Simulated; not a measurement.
# TiSi: single-point calculation

TiSi (8 atoms in the cell), computed with DFT r2SCAN, scalar-relativistic, plane waves, PAW, no spin polarisation.

The structure derives from a Materials Project entry. It belongs to a series of runs on one base structure; here: atom 3 moved 0.15 A. Figures and captions count atoms from 1; the log counts them from 0 in places.

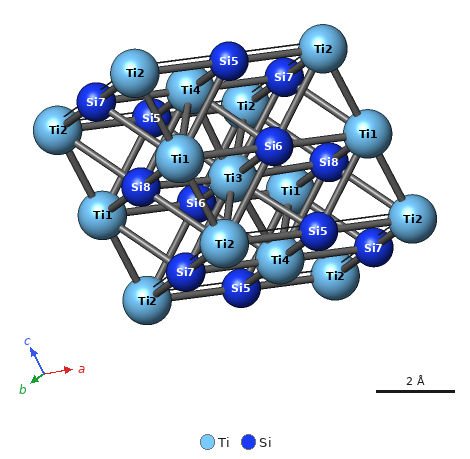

*The input geometry (ball-and-stick view of the cell of the calculation, seen at an oblique angle; atoms are numbered from 1 in the order of the input). An atom can appear more than once, as a periodic image.*

Results in brief

- outcome: converged
- space group (tolerance 0.01 Å): P1 (1)
- electrons treated: 64
- free energy: −12577.9341 eV
- Fermi energy: 13.733 eV
- gap on the k-point mesh: none (metallic)
- pressure: 0.53 GPa
- largest force (length of the vector): 1.703 eV/Å
- hardware: 2 threads of Intel Xeon @ 2.50GHz (Skylake/Cascade Lake), 32 GiB of memory available, shared host
- wall time: 1.7 min (CPU time 3.3 min)
- peak memory: 1.5 GiB

The input
```yaml
crystal:
  lattice:
    - [3.8127853784, -3.6330788293, 0.0]
    - [-3.8127853784, -3.6330788293, 0.0]
    - [0.0, 3.6330788293, -4.1525737477]
  atoms:
    - { symbol: Ti, position: [0.9788246599, 0.9774116745, 0.4523470754] }
    - { symbol: Ti, position: [0.9788246599, 0.9774116745, 0.9523470754] }
    - { symbol: Ti, position: [0.4469377662, 0.4568286635, 0.4309912423] }
    - { symbol: Ti, position: [0.4788246599, 0.4774116745, 0.9523470754] }
    - { symbol: Si, position: [0.4783970636, 0.9769840782, 0.9514918828] }
    - { symbol: Si, position: [0.4783970636, 0.9769840782, 0.4514918828] }
    - { symbol: Si, position: [0.9783970636, 0.4769840782, 0.9514918828] }
    - { symbol: Si, position: [0.9783970636, 0.4769840782, 0.4514918828] }
basis:
  ecutwfc: 500
kpoints:
  mp_grid: { grid: [8, 8, 8] }
hamiltonian:
  xc: r2scan
scf:
  occupations: { method: gaussian, width: 0.15 }
output:
  forces: true
  stress: true
  eigenvalues: true
```

Command:
```bash
dft run input.yaml --threads 2 --pin off --max-ram 5120MiB --backend cpu --events-out ev --progress --plain --runs-dir out
```

Output
```
Engine: dft, x86_64-unknown-linux-gnu
Pseudopotentials: kind: paw
Pseudopotential: Ti, paw, valence charge 12, recommended cutoff 500 eV (meta_gga), Ti.paw
Pseudopotential: Si, paw, valence charge 4, recommended cutoff 500 eV (meta_gga), Si.paw
Functional definition: r2SCAN
  parameter k0 = 0.174
  parameter k1 = 0.065
  parameter a1 = 4.9479
  exchange = r2scan_x(k0 = k0, k1 = k1, a1 = a1)
  correlation = r2scan_c
Crystal: 8 atoms, lattice volume = 115.044 Å³
Basis set: ecut = 500 eV, 2927 PW (Γ), exchange–correlation on 160×160×180 points (64 copies of the dense FFT grid, shifted against one another)
Bands: 40, of which v1, the nominal top of the filled ones, is band 32 counted from 1 (31 counted from 0)
Symmetry: 1 space group operations
Space group: P1 (ITA 1), of the structure as read, at distance tolerance 4.9e-5 Å
k-points: 260 of 512 (time reversal used)
Non-local potential: Ti, projectors of the file, l = 0: 3, l = 1: 2, l = 2: 3, l = 3: 1
Non-local potential: Si, projectors of the file, l = 0: 2, l = 1: 2, l = 2: 2
PAW form: soft (Blöchl's): semilocal exchange-correlation on the pseudo side does not see the compensation charge
PAW frozen core: Ti, regenerated for the run's functional (the file was generated under x = pbe(κ = 0.804, μ = 0.2195149727645171), c = pbe(β = 0.06672455060314922))
PAW frozen core: Si, regenerated for the run's functional (the file was generated under x = pbe(κ = 0.804, μ = 0.2195149727645171), c = pbe(β = 0.06672455060314922))
PAW one-centre angular grid: Ti, 590 points (default); XC on 160 Gauss nodes
PAW one-centre angular grid: Si, 302 points (default); XC on 160 Gauss nodes
Initial density: superposition of atomic densities (neutral atoms: chi_scale 0, normalization atom), corrected by the library's trained network
Initial wavefunctions: pseudopotential atomic-orbital guess
Functional: x = r2scan, c = r2scan; τ floored in thin density (d = 2e-4 eV/Å³)
SCF iter   1: F=—  HF=-12577.761198 eV  |F-HF|=—  |Δ(HF+E_count)|=         —  Δρ=1.31e-2  dr2=1.81e-1  dr2_τ=9.32e-2  ethr=1.77e-3  ⟨swp⟩=5.7  Hψ=43240  notcnv=0
preconditioner: auto → Kerker (q_TF=auto, 2.474 Å⁻¹)  [metal: Δε(μ)=0.003 eV  Ē_g=5.741 eV  σ=0.150 eV  W_gap=0.01  n_scr=26 (ndim 8)  ℏωp=19.6 eV  f_vac=0.000  D(μ)=4.46/eV (n_scr^D=34)]
SCF iter   2: F=—  HF=-12577.930533 eV  |F-HF|=—  |Δ(HF+E_count)|=   1.69e-1  Δρ=4.43e-3  dr2=1.49e-2  dr2_τ=2.57e-3  ethr=2.82e-4  ⟨swp⟩=2.0  Hψ=21461  notcnv=0  defer=387
SCF iter   3: F=—  HF=-12577.932875 eV  |F-HF|=—  |Δ(HF+E_count)|=   2.34e-3  Δρ=2.52e-3  dr2=5.29e-3  dr2_τ=2.26e-4  ethr=2.33e-5  ⟨swp⟩=1.0  Hψ=10013  notcnv=0  defer=387
SCF iter   4: F=—  HF=-12577.934265 eV  |F-HF|=—  |Δ(HF+E_count)|=   1.39e-3  Δρ=1.12e-3  dr2=2.44e-3  dr2_τ=1.12e-4  ethr=8.27e-6  ⟨swp⟩=2.6  Hψ=17414  notcnv=0  defer=387
SCF iter   5: F=—  HF=-12577.934053 eV  |F-HF|=—  |Δ(HF+E_count)|=   2.12e-4  Δρ=3.07e-4  dr2=1.13e-4  dr2_τ=7.09e-6  ethr=3.82e-6  ⟨swp⟩=2.0  Hψ=11920  notcnv=0  defer=387
SCF iter   6: F=—  HF=-12577.934063 eV  |F-HF|=—  |Δ(HF+E_count)|=   9.93e-6  Δρ=6.80e-5  dr2=5.06e-6  dr2_τ=3.21e-7  ethr=1.76e-7  ⟨swp⟩=2.0  Hψ=14210  notcnv=0  defer=387
SCF iter   7: F=—  HF=-12577.934129 eV  |F-HF|=—  |Δ(HF+E_count)|=   6.60e-5  Δρ=6.71e-5  dr2=8.34e-6  dr2_τ=3.91e-7  ethr=7.90e-9  ⟨swp⟩=2.1  Hψ=16041  notcnv=0  defer=387
SCF iter   8: F=—  HF=-12577.934128 eV  |F-HF|=—  |Δ(HF+E_count)|=   7.20e-7  Δρ=1.15e-5  dr2=1.57e-7  dr2_τ=5.44e-9  ethr=7.90e-9  ⟨swp⟩=2.0  Hψ=12404  notcnv=0  defer=387
SCF iter   9: F=-12577.934128 eV  HF=-12577.934128 eV  |F-HF|=4.90e-9  |Δ(HF+E_count)|=   4.22e-8  Δρ=2.78e-6  dr2=1.07e-8  dr2_τ=7.33e-10  ethr=1.56e-10  ⟨swp⟩=9.3  Hψ=38847  notcnv=0
SCF 1 converged in 9 iterations: F = -12577.934128 eV  dr2 = 1.07e-8
  greatest PAW one-centre occupation: 1.002 electrons in one spin orbital (limit 2), on the Ti atom at site 2 (counted from 0), in its partial waves of l = 1
```

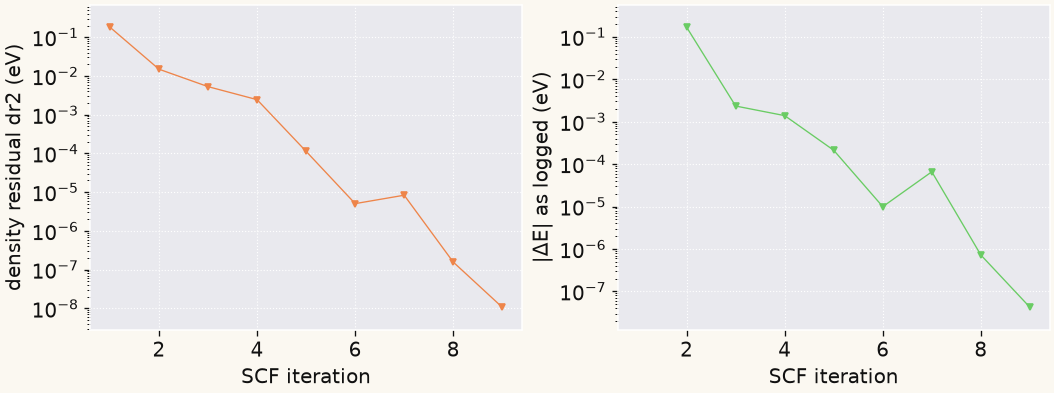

*Convergence of the self-consistent field: density residual dr2 and size of the energy change against the SCF iteration.*

The residual falls almost steadily, with no more than small rises.

```
SCF converged after 9 iterations
Free energy (F): -12577.934128 eV
Harris-Foulkes:  -12577.934128 eV  (|F-HF|=4.90e-9)
Internal energy: -12577.882453 eV  (E = F + TS)
E sigma→0 (E₀):  -12577.908291 eV
Entropy (-TS):   -0.051675 eV (-6.459 meV/atom)
Fermi energy:    13.732797 eV
--- Per-component energies (eV) ---
  E_band       = -553.032905
  E_kinetic    = 1271.580978
  E_local      = -3805.040438  (includes V_loc(G=0)·N_el)
  E_nonlocal   = 129.417917
  E_hartree    = 1642.677357
  E_xc         = -586.677593
  E_vxc        = -744.549536  (∫ρ·V_xc dr)
  E_paw        = -6307.584492  (= ΣΔE_a)
  E_vpaw       = -735.192435  (= ΣTr[D̂ρ^β])
  E_aug_tail   = 0.000405  (compensation charges beyond the density's cutoff)
  E_vtau       = 45.392082  (kinetic-family band-sum trace: ∫τ·v_τ [+ j·A + Jᵃ·Aᵃ] dr)
  E_ewald      = -4920.937028
  E_core_change = -1.319561  (= ΣΔE_core)
  E_smearing   = -0.051675  (= −TS)
  E_closure    = -0.000000  (closes the sum)
  Σ components = -12577.934128   (vs F -12577.934128, Δ=0.00e0)
--- Forces (eV/Å), atoms counted from 1 ---
  atom   1  Ti     0.13824022     0.00495628     0.11417217
  atom   2  Ti    -0.11732353     0.56592330     0.70948916
  atom   3  Ti     0.48993564    -1.32421706    -0.95258626
  atom   4  Ti    -0.12143295     0.04360848     0.03894527
  atom   5  Si     0.09087600     0.03555297    -0.00103816
  atom   6  Si     0.15455108     0.17165616    -0.03258035
  atom   7  Si    -0.18815951     0.03079929     0.16261386
  atom   8  Si    -0.44669363     0.47172722    -0.03902592
  max |Σ_I F_I| component: 1.02e-5 eV/Å
--- Stress (GPa, compression-positive) ---
        0.501433      -0.224875      -0.071445
       -0.224875       0.585216       0.110235
       -0.071445       0.110237       0.489138
  P = ⅓ Tr σ = 0.5253 GPa (5.253 kbar)
--- Band table (eV; the first three rows and the last of 260) ---
  k-point 0: bands = ["-45.3396", "-45.2568", "-45.2471", "-45.1690", "-20.8344", "-20.8202", "-20.7730", "-20.7121", "-20.6858", "-20.6622", "-20.6530", "-20.5488", "-20.2331", "-20.1435", "-20.1359", "-20.1040", "1.0956", "5.2749", "5.2827", "7.7173", "8.3172", "8.3325", "9.6697", "10.7381", "10.7556", "11.0614", "11.6346", "11.7694", "11.8524", "11.8557", "12.3563", "12.4372", "12.8320", "13.3357", "15.2145", "15.2316", "15.5853", "15.7915", "15.8294", "15.8682"]
  k-point 1: bands = ["-45.3337", "-45.2585", "-45.2459", "-45.1746", "-20.8115", "-20.7936", "-20.7517", "-20.7064", "-20.6699", "-20.6639", "-20.6516", "-20.5544", "-20.2504", "-20.1718", "-20.1607", "-20.1269", "1.2419", "5.1507", "5.1607", "7.0459", "8.6192", "8.6565", "9.9576", "10.3388", "10.4236", "11.1822", "11.6027", "11.8696", "12.2216", "12.3082", "12.4309", "12.6436", "12.9282", "13.4100", "15.1917", "15.2348", "15.4948", "15.6418", "15.7124", "15.8363"]
  k-point 2: bands = ["-45.3170", "-45.2616", "-45.2450", "-45.1896", "-20.7457", "-20.7209", "-20.6924", "-20.6885", "-20.6675", "-20.6491", "-20.6240", "-20.5702", "-20.2999", "-20.2493", "-20.2324", "-20.1901", "1.6752", "4.9055", "4.9209", "5.7808", "9.3916", "9.4662", "9.8148", "9.8879", "10.5143", "11.4877", "11.5565", "12.1145", "12.2520", "12.5823", "12.8959", "12.9592", "13.6230", "13.8236", "14.9871", "15.0674", "15.1544", "15.2194", "15.2433", "15.7907"]
  k-point 259: bands = ["-45.2672", "-45.2663", "-45.2644", "-45.2158", "-20.6773", "-20.6652", "-20.6367", "-20.6082", "-20.6009", "-20.5237", "-20.4987", "-20.4745", "-20.4673", "-20.4607", "-20.4314", "-20.3173", "3.9775", "4.0007", "4.2469", "4.2499", "8.7684", "8.7969", "11.1744", "11.2079", "11.2440", "11.2657", "11.3303", "11.3739", "11.6281", "11.7711", "14.2587", "14.3156", "14.3674", "14.5730", "14.7190", "14.9610", "15.1108", "15.1942", "15.2690", "15.2899"]
```

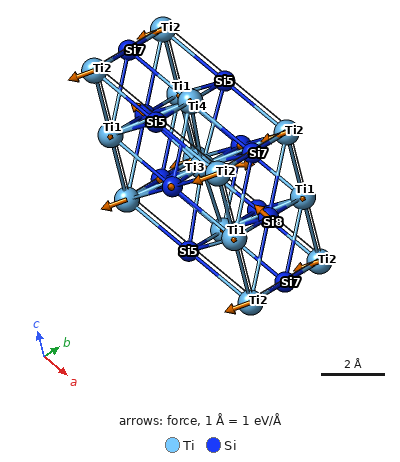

*Forces on the atoms as orange arrows (ball-and-stick view of the cell of the calculation, seen slightly off an axis; atoms are numbered from 1 in the order of the input); the smallest are left out.*

The largest act on Ti3 (1.70 eV/Å); Ti2 (0.92 eV/Å); Si8 (0.65 eV/Å). The geometry is not a stationary point of this energy.
